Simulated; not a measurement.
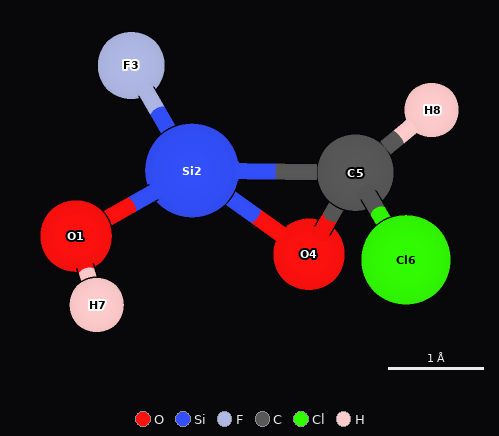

*The structure as given in the input (ball-and-stick view, seen at a tilt; atoms are numbered from 1 in the order of the input).*

Bond lengths as drawn: C–Cl 1.76 Å, C–H 1.08 Å, C–O 1.48 Å, C–Si 1.79 Å, F–Si 1.57 Å, H–O 0.96 Å and O–Si 1.61 to 1.63 Å.

# Molecular dynamics of CH2ClFO2Si

- system: CH2ClFO2Si, SMILES O[Si]1(F)OC1Cl
- method: RKS r2SCAN-d3bjatm/6-31G*

The geometry comes from this level: PBE0-D4/def2-TZVP. Figures and captions count atoms from 1; the log counts them from 0 in places.

## Log
```
Functional definition: r2SCAN
  name "r2SCAN"
  cite "Furness, Kaplan, Ning, Perdew & Sun, J. Phys. Chem. Lett. 11, 8208 (2020) doi:10.1021/acs.jpclett.0c02405"
  cite "Furness, Kaplan, Ning, Perdew & Sun, J. Phys. Chem. Lett. 11, 9248 (2020) doi:10.1021/acs.jpclett.0c03077"
  parent r2scan
  parameter k0 = 0.174
  parameter k1 = 0.065
  parameter a1 = 4.9479
  exchange = r2scan_x(k0 = k0, k1 = k1, a1 = a1)
  correlation = r2scan_c
1078 factors; their error is unknown
mean field evaluation 1: about -28268.6249 eV, gradient 6.9e1 eV
mean field evaluation 2: about -28249.2700 eV, gradient 1.2e2 eV
mean field evaluation 4: about -28276.8126 eV, gradient 6.8e0 eV
mean field evaluation 8: about -28276.8974 eV, gradient 1.9e-1 eV
mean field evaluation 16: about -28276.8199 eV, gradient 2.9e-4 eV
mean field -28276.81985889 eV, -1039.1539630972 hartree, gradient 2.2e-5 eV, S^2 0.000000; 0 other end points of the search recorded, 0 dependent functions left out
the calculation of the forces begins
reference -28276.81986858 eV, -1039.1539634533 hartree; 32, 32 occupied and 70, 70 virtual orbitals, 1078 factors
md step     0: t =     0.00 fs  T =   500.0 K  F+E_penalty+E_count = -28276.87023077 eV  E_kin = 0.387780 eV  conserved = -28276.48245077 eV  (30 SCF iters)
these checks for a lower state are left out or cut short: starts, cluster_reference, orbital_swaps, neighbouring_geometries, increment
1078 factors; their error is unknown
mean field -28276.78317324 eV, -1039.1526149247 hartree, gradient 1.2e-5 eV, S^2 0.000000; 0 other end points of the search recorded, 0 dependent functions left out
[... from here on the field's lines of each further geometry are left out, up to the last ...]
md step     1: t =     1.00 fs  T =   459.2 K  F+E_penalty+E_count = -28276.83351913 eV  E_kin = 0.356129 eV  conserved = -28276.47739050 eV  (31 SCF iters)
md step     2: t =     2.00 fs  T =   417.5 K  F+E_penalty+E_count = -28276.79729963 eV  E_kin = 0.323791 eV  conserved = -28276.47351593 eV  (32 SCF iters)
md step     3: t =     3.00 fs  T =   428.4 K  F+E_penalty+E_count = -28276.81170771 eV  E_kin = 0.332273 eV  conserved = -28276.47945753 eV  (33 SCF iters)
md step     4: t =     4.00 fs  T =   414.0 K  F+E_penalty+E_count = -28276.80142772 eV  E_kin = 0.321111 eV  conserved = -28276.48036510 eV  (32 SCF iters)
md step     5: t =     5.00 fs  T =   347.6 K  F+E_penalty+E_count = -28276.74596866 eV  E_kin = 0.269581 eV  conserved = -28276.47647042 eV  (33 SCF iters)
md step     6: t =     6.00 fs  T =   288.7 K  F+E_penalty+E_count = -28276.69819870 eV  E_kin = 0.223900 eV  conserved = -28276.47442441 eV  (33 SCF iters)
md step     7: t =     7.00 fs  T =   276.0 K  F+E_penalty+E_count = -28276.68969777 eV  E_kin = 0.214067 eV  conserved = -28276.47581262 eV  (33 SCF iters)
md step     8: t =     8.00 fs  T =   284.1 K  F+E_penalty+E_count = -28276.69927775 eV  E_kin = 0.220350 eV  conserved = -28276.47918492 eV  (33 SCF iters)
md step     9: t =     9.00 fs  T =   258.9 K  F+E_penalty+E_count = -28276.67967279 eV  E_kin = 0.200821 eV  conserved = -28276.47920066 eV  (32 SCF iters)
md step    10: t =    10.00 fs  T =   213.1 K  F+E_penalty+E_count = -28276.63838264 eV  E_kin = 0.165298 eV  conserved = -28276.47353134 eV  (34 SCF iters)
md step    11: t =    11.00 fs  T =   225.3 K  F+E_penalty+E_count = -28276.64961876 eV  E_kin = 0.174759 eV  conserved = -28276.47541575 eV  (34 SCF iters)
md step    12: t =    12.00 fs  T =   268.5 K  F+E_penalty+E_count = -28276.68847993 eV  E_kin = 0.208216 eV  conserved = -28276.48096577 eV  (32 SCF iters)
md step    13: t =    13.00 fs  T =   257.7 K  F+E_penalty+E_count = -28276.67782291 eV  E_kin = 0.199887 eV  conserved = -28276.47881116 eV  (33 SCF iters)
md step    14: t =    14.00 fs  T =   215.0 K  F+E_penalty+E_count = -28276.64039717 eV  E_kin = 0.166709 eV  conserved = -28276.47473757 eV  (34 SCF iters)
md step    15: t =    15.00 fs  T =   209.2 K  F+E_penalty+E_count = -28276.63509828 eV  E_kin = 0.162210 eV  conserved = -28276.47411245 eV  (33 SCF iters)
md step    16: t =    16.00 fs  T =   252.4 K  F+E_penalty+E_count = -28276.67169274 eV  E_kin = 0.195782 eV  conserved = -28276.47734676 eV  (31 SCF iters)
md step    17: t =    17.00 fs  T =   286.0 K  F+E_penalty+E_count = -28276.70122845 eV  E_kin = 0.221795 eV  conserved = -28276.48113677 eV  (33 SCF iters)
md step    18: t =    18.00 fs  T =   253.0 K  F+E_penalty+E_count = -28276.67282128 eV  E_kin = 0.196187 eV  conserved = -28276.47862465 eV  (32 SCF iters)
md step    19: t =    19.00 fs  T =   204.5 K  F+E_penalty+E_count = -28276.62863357 eV  E_kin = 0.158580 eV  conserved = -28276.47230462 eV  (34 SCF iters)
the calculation of the forces begins
reference -28276.60128433 eV, -1039.1459306305 hartree; 32, 32 occupied and 70, 70 virtual orbitals, 1078 factors
1078 factors; their error is unknown
mean field evaluation 192: about -28276.6012 eV, gradient 2.1e-1 eV
mean field -28276.60127467 eV, -1039.1459302753 hartree, gradient 1.4e-5 eV, S^2 0.000000; 1 other end points of the search recorded, 0 dependent functions left out
the calculation of the forces begins
reference -28276.60128433 eV, -1039.1459306305 hartree; 32, 32 occupied and 70, 70 virtual orbitals, 1078 factors
md step    20: t =    20.00 fs  T =   229.0 K  F+E_penalty+E_count = -28276.65137041 eV  E_kin = 0.177629 eV  conserved = -28276.47626136 eV  (32 SCF iters)
```

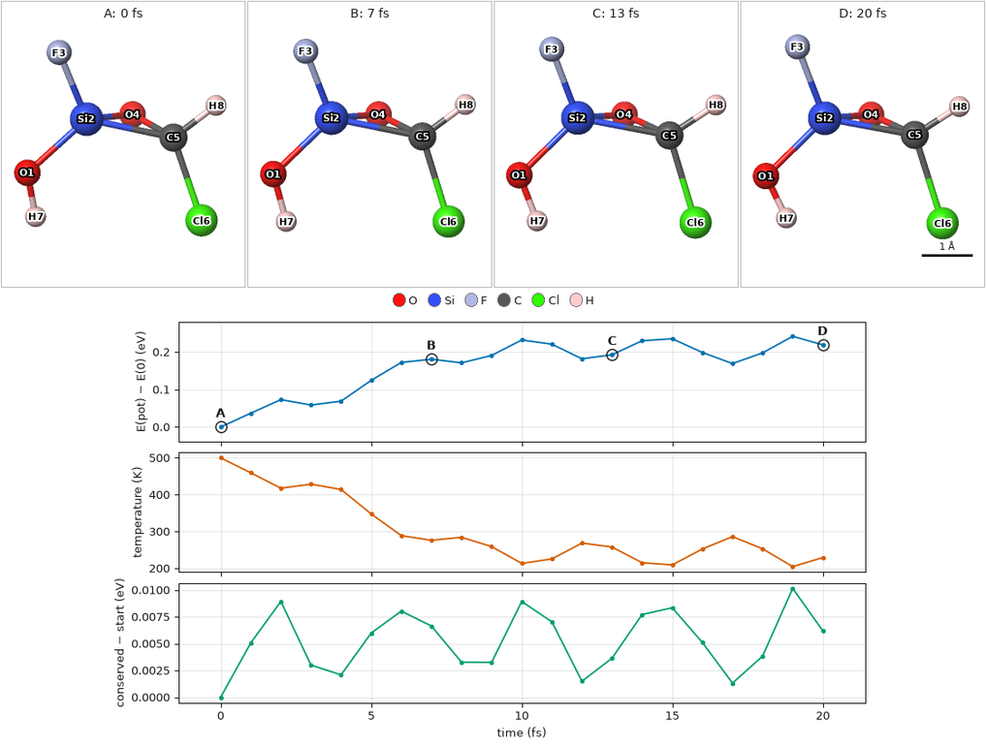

*Frames of the molecular dynamics (ball-and-stick, seen at a tilt) above the curves, on which the letters mark them.*

The trajectory kept here has 21 frames over 20 fs. The temperature starts at 500 K, ranges from 204 to 500 K and averages 238 K over the second half. The potential energy ends 0.219 eV above its first value. The conserved quantity stays within 0.01 eV. After an unweighted best fit of the last frame on the first, the root-mean-square displacement is 0.12 Å, and H7 has moved furthest (0.21 Å).

```
Total energy: -28276.65138007 eV, -1039.1477716149 hartree
Atom 0 at     1.728936     0.229290    -0.894231 Å, force     0.115341    -2.128009     1.430307 eV/Å
Atom 1 at     0.629549    -0.534908     0.078379 Å, force     1.082499    -0.345811     0.952471 eV/Å
Atom 2 at     1.323066    -1.766165     0.894231 Å, force    -0.456156     1.297944    -0.937759 eV/Å
Atom 3 at    -0.857623    -0.821611    -0.512139 Å, force    -1.325386    -0.326162     0.107606 eV/Å
Atom 4 at    -0.992499     0.170450     0.597510 Å, force     1.203609     0.955361    -1.523902 eV/Å
Atom 5 at    -1.516040     1.823638    -0.113944 Å, force     0.361827    -0.831159     0.494965 eV/Å
Atom 6 at     1.371770     1.057917    -1.147239 Å, force    -0.598263     1.799052    -0.750622 eV/Å
Atom 7 at    -1.693515    -0.049800     1.380146 Å, force    -0.383471    -0.421217     0.226933 eV/Å
Dipole moment:     0.138010     0.136837     0.167271 e Å
```

## Trajectory as extended XYZ (Å, eV, eV/Å), 12 of the 21 frames kept, from step=0 to step=20
```
8
Properties=species:S:1:pos:R:3:forces:R:3 step=0 time_fs=0.0 energy=-28276.87023 temperature=500.0
O     1.7289    0.1847   -0.8295    0.5493   0.0198  -0.1279
Si    0.5928   -0.5202    0.0642    0.1449   0.1613   0.1687
F     1.3159   -1.6543    0.8738    0.2882  -0.4811   0.3546
O    -0.8947   -0.8369   -0.5339   -0.6083  -0.3866  -0.4867
C    -0.9800    0.1970    0.5277    0.0820  -0.0452   0.4286
Cl   -1.4741    1.7761   -0.0786   -0.1801   0.5086  -0.1976
H     1.4475    0.8943   -1.4126   -0.1338   0.2842  -0.2248
H    -1.6442   -0.0978    1.3330   -0.1422  -0.0609   0.0850
8
Properties=species:S:1:pos:R:3:forces:R:3 step=2 time_fs=2.0 energy=-28276.79730 temperature=417.5
O     1.7268    0.1903   -0.8398    1.1030  -1.8392   1.3580
Si    0.6043   -0.5282    0.0666   -0.6847   0.7109  -0.0754
F     1.3110   -1.6594    0.8719    0.5705  -0.8002   0.5598
O    -0.8896   -0.8353   -0.5311   -0.3142  -0.2055  -0.3871
C    -0.9840    0.2025    0.5463   -0.3906  -0.6780   0.5306
Cl   -1.4788    1.7811   -0.0831   -0.1078   0.3537  -0.0723
H     1.4585    0.9004   -1.3646   -0.7871   2.0506  -1.5394
H    -1.7201   -0.1415    1.3075    0.6109   0.4077  -0.3742
8
Properties=species:S:1:pos:R:3:forces:R:3 step=4 time_fs=4.0 energy=-28276.80143 temperature=414.0
O     1.7272    0.1924   -0.8475    0.2828   0.5148  -0.2842
Si    0.6149   -0.5351    0.0690   -1.4598   1.1818  -0.3124
F     1.3072   -1.6662    0.8711    0.7856  -1.0447   0.7189
O    -0.8853   -0.8342   -0.5292   -0.0487  -0.0557  -0.2408
C    -0.9892    0.2059    0.5665   -0.4031  -0.9959   0.0680
Cl   -1.4835    1.7865   -0.0876   -0.0307   0.2002   0.0483
H     1.4441    0.9714   -1.3657    0.0310  -0.4095   0.2623
H    -1.7740   -0.1704    1.2691    0.8428   0.6089  -0.2601
8
Properties=species:S:1:pos:R:3:forces:R:3 step=5 time_fs=5.0 energy=-28276.74597 temperature=347.6
O     1.7277    0.1934   -0.8513   -0.0585   1.5085  -0.8662
Si    0.6195   -0.5381    0.0700   -1.7546   1.3554  -0.4002
F     1.3059   -1.6703    0.8712    0.8526  -1.1087   0.7582
O    -0.8832   -0.8337   -0.5285    0.0581  -0.0010  -0.1646
C    -0.9923    0.2065    0.5768   -0.1432  -0.9692  -0.3792
Cl   -1.4859    1.7892   -0.0899    0.0098   0.1225   0.1070
H     1.4350    1.0081   -1.3674    0.3601  -1.4610   0.9265
H    -1.7890   -0.1763    1.2455    0.6758   0.5534   0.0185
8
Properties=species:S:1:pos:R:3:forces:R:3 step=7 time_fs=7.0 energy=-28276.68970 temperature=276.0
O     1.7287    0.1984   -0.8605   -0.2241   1.5316  -0.6702
Si    0.6268   -0.5425    0.0716   -2.0304   1.5157  -0.4770
F     1.3046   -1.6803    0.8726    0.8846  -1.0747   0.7222
O    -0.8789   -0.8327   -0.5273    0.1928   0.0732  -0.0236
C    -0.9985    0.2053    0.5961    0.7450  -0.6078  -1.4572
Cl   -1.4907    1.7949   -0.0943    0.0935  -0.0388   0.2202
H     1.4284    1.0357   -1.3422    0.3971  -1.5988   0.9149
H    -1.8027   -0.1737    1.2025   -0.0584   0.1997   0.7707
8
Properties=species:S:1:pos:R:3:forces:R:3 step=9 time_fs=9.0 energy=-28276.67967 temperature=258.9
O     1.7292    0.2068   -0.8712    0.3446  -1.0179   0.9334
Si    0.6313   -0.5448    0.0726   -1.8781   1.4094  -0.3987
F     1.3051   -1.6924    0.8754    0.7805  -0.8242   0.5340
O    -0.8742   -0.8316   -0.5262    0.1846   0.1178   0.0978
C    -1.0024    0.2022    0.6108    1.1794  -0.3135  -2.0474
Cl   -1.4954    1.8005   -0.0984    0.1767  -0.1990   0.3162
H     1.4348    1.0087   -1.2856   -0.3981   0.8546  -0.4997
H    -1.8176   -0.1632    1.1878   -0.3896  -0.0274   1.0645
8
Properties=species:S:1:pos:R:3:forces:R:3 step=11 time_fs=11.0 energy=-28276.64962 temperature=225.3
O     1.7305    0.2128   -0.8797    0.5409  -2.1777   1.5598
Si    0.6333   -0.5452    0.0731   -1.4471   1.1203  -0.1739
F     1.3072   -1.7062    0.8794    0.5699  -0.4276   0.2487
O    -0.8690   -0.8301   -0.5249    0.0014   0.1365   0.1970
C    -1.0028    0.1980    0.6191    0.5166  -0.4116  -1.7360
Cl   -1.4999    1.8058   -0.1023    0.2505  -0.3402   0.3791
H     1.4267    1.0119   -1.2461   -0.7569   1.9435  -0.9909
H    -1.8446   -0.1525    1.2116    0.3247   0.1569   0.5162
8
Properties=species:S:1:pos:R:3:forces:R:3 step=13 time_fs=13.0 energy=-28276.67782 temperature=257.7
O     1.7329    0.2143   -0.8848   -0.5695   0.6098   0.3501
Si    0.6334   -0.5441    0.0733   -0.8838   0.7772   0.1397
F     1.3104   -1.7209    0.8838    0.3031   0.0279  -0.0707
O    -0.8638   -0.8283   -0.5231   -0.3276   0.1122   0.2589
C    -1.0015    0.1925    0.6219   -0.1383  -0.4440  -1.2601
Cl   -1.5041    1.8109   -0.1057    0.3066  -0.4624   0.4148
H     1.3939    1.0777   -1.2392    0.2988  -0.9101   0.2927
H    -1.8594   -0.1360    1.2550    1.0107   0.2895  -0.1254
8
Properties=species:S:1:pos:R:3:forces:R:3 step=15 time_fs=15.0 energy=-28276.63510 temperature=209.2
O     1.7340    0.2170   -0.8889   -1.0602   1.5807   0.0519
Si    0.6322   -0.5419    0.0737   -0.2476   0.4257   0.4689
F     1.3142   -1.7355    0.8881    0.0338   0.4830  -0.3876
O    -0.8595   -0.8263   -0.5207   -0.7046   0.0301   0.2635
C    -1.0005    0.1857    0.6205   -0.0080  -0.1352  -1.1903
Cl   -1.5080    1.8154   -0.1087    0.3426  -0.5796   0.4436
H     1.3705    1.1145   -1.2240    0.7226  -1.9301   0.6416
H    -1.8374   -0.1092    1.2949    0.9214   0.1253  -0.2917
8
Properties=species:S:1:pos:R:3:forces:R:3 step=16 time_fs=16.0 energy=-28276.67169 temperature=252.4
O     1.7337    0.2197   -0.8909   -0.9612   1.0725   0.3023
Si    0.6314   -0.5406    0.0741    0.0741   0.2481   0.6206
F     1.3162   -1.7425    0.8900   -0.0897   0.6936  -0.5339
O    -0.8579   -0.8252   -0.5192   -0.8823  -0.0306   0.2464
C    -1.0001    0.1820    0.6184    0.3416   0.1260  -1.3458
Cl   -1.5098    1.8174   -0.1100    0.3529  -0.6381   0.4589
H     1.3687    1.1059   -1.2073    0.5723  -1.4287   0.4083
H    -1.8125   -0.0934    1.3107    0.5923  -0.0427  -0.1567
8
Properties=species:S:1:pos:R:3:forces:R:3 step=18 time_fs=18.0 energy=-28276.67282 temperature=253.0
O     1.7314    0.2263   -0.8941   -0.0490  -1.6769   1.3364
Si    0.6300   -0.5377    0.0757    0.6609  -0.0915   0.8585
F     1.3199   -1.7554    0.8929   -0.3008   1.0523  -0.7801
O    -0.8563   -0.8232   -0.5159   -1.1707  -0.1754   0.1871
C    -0.9981    0.1752    0.6108    1.1606   0.6810  -1.7848
Cl   -1.5131    1.8209   -0.1122    0.3614  -0.7500   0.4872
H     1.3776    1.0591   -1.1666   -0.4386   1.3378  -0.6178
H    -1.7497   -0.0648    1.3401   -0.2238  -0.3774   0.3135
8
Properties=species:S:1:pos:R:3:forces:R:3 step=20 time_fs=20.0 energy=-28276.65137 temperature=229.0
O     1.7289    0.2293   -0.8942    0.1153  -2.1280   1.4303
Si    0.6295   -0.5349    0.0784    1.0825  -0.3458   0.9525
F     1.3231   -1.7662    0.8942   -0.4562   1.2979  -0.9378
O    -0.8576   -0.8216   -0.5121   -1.3254  -0.3262   0.1076
C    -0.9925    0.1704    0.5975    1.2036   0.9554  -1.5239
Cl   -1.5160    1.8236   -0.1139    0.3618  -0.8312   0.4950
H     1.3718    1.0579   -1.1472   -0.5983   1.7991  -0.7506
H    -1.6935   -0.0498    1.3801   -0.3835  -0.4212   0.2269
```

This output came from the following input.

## Input file
```yaml
crystal:
  periodic: [false, false, false]
  atoms:
    - {symbol: O, position_ang: [1.728866, 0.184717, -0.829456]}
    - {symbol: Si, position_ang: [0.592801, -0.520226, 0.064165]}
    - {symbol: F, position_ang: [1.315904, -1.654324, 0.873815]}
    - {symbol: O, position_ang: [-0.894714, -0.836922, -0.533862]}
    - {symbol: C, position_ang: [-0.979983, 0.197012, 0.527653]}
    - {symbol: Cl, position_ang: [-1.474115, 1.776111, -0.078617]}
    - {symbol: H, position_ang: [1.447543, 0.894308, -1.412593]}
    - {symbol: H, position_ang: [-1.644203, -0.097775, 1.332995]}
basis:
  gaussian: {orbitals: "6-31G*"}
hamiltonian: {xc: {name: r2SCAN}, dispersion: d3bjatm}
md: {timestep: 1 fs, n_steps: 20, ensemble: nvt_nose_hoover, temperature: 500, initial_velocities: maxwell_boltzmann, seed: 995}
```

Launched with:
```bash
dft run in.yaml --threads 4 --pin off --events-out ev --progress --plain --max-ram 10444MiB
```

## Key numbers

```json
{"quantity": "outcome", "value": "finished"}
{"quantity": "mean temperature over the second half", "value": "238 K"}
{"quantity": "trajectory", "value": "20 steps, 20 fs"}
{"quantity": "ensemble", "value": "nvt_nose_hoover"}
{"quantity": "temperature in the input", "value": "500 K"}
{"quantity": "time step", "value": "1 fs"}
{"quantity": "potential energy (last step)", "value": "−28276.6514 eV"}
{"quantity": "mean-field energy (last step)", "value": "−28276.6013 eV"}
{"quantity": "dispersion energy (last step)", "value": "−0.0501 eV"}
{"quantity": "SCF solution under orbital rotations (last step)", "value": "stable"}
{"quantity": "largest force (length of the vector) (last step)", "value": "2.567 eV/Å"}
{"quantity": "dipole moment (last step)", "value": "1.23 D"}
{"quantity": "hardware", "value": "4 threads of AMD EPYC, 23 GiB of memory available, shared host"}
{"quantity": "wall time", "value": "40 s (CPU time 2.3 min)"}
{"quantity": "peak memory", "value": "0.19 GiB"}
```

## Notes

So short a trajectory is not equilibrated. The temperature stays far from the 500 K of the thermostat over the second half: the run isn't equilibrated.
